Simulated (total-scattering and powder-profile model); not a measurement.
# Lines and peaks in the powder pattern of TiO₂

Anatase (TiO₂) in the tetragonal space group I4₁/amd, with a = 3.784 Å and c = 9.515 Å. The scan is simulated, not measured: kinematic lines for Cu Kα₁ radiation, an instrument's peak width, crystallites of 25 nm and a microstrain of 0.1 %, a background and counting noise; each point is the mean of seven steps.

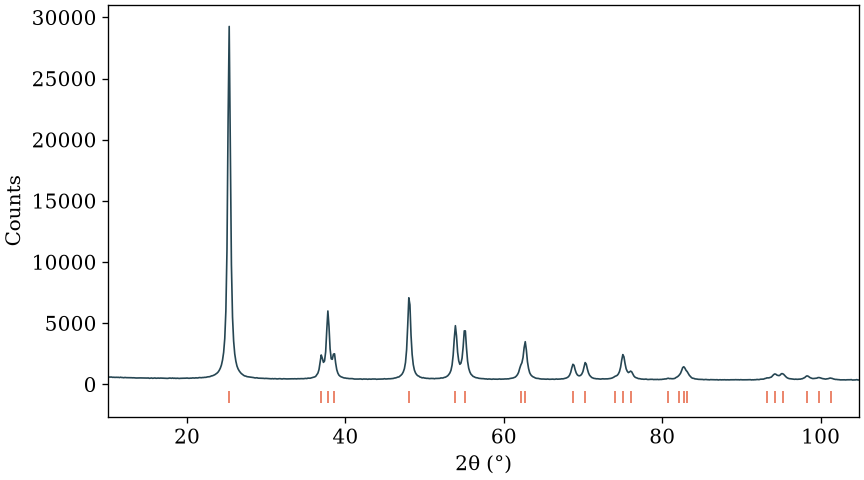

The ticks mark the lines that reach 0.4 % of the strongest; all 13 that reach 3 % of the strongest form maxima of their own. The highest peak, at 25.31°, is (101) with d = 3.516 Å.
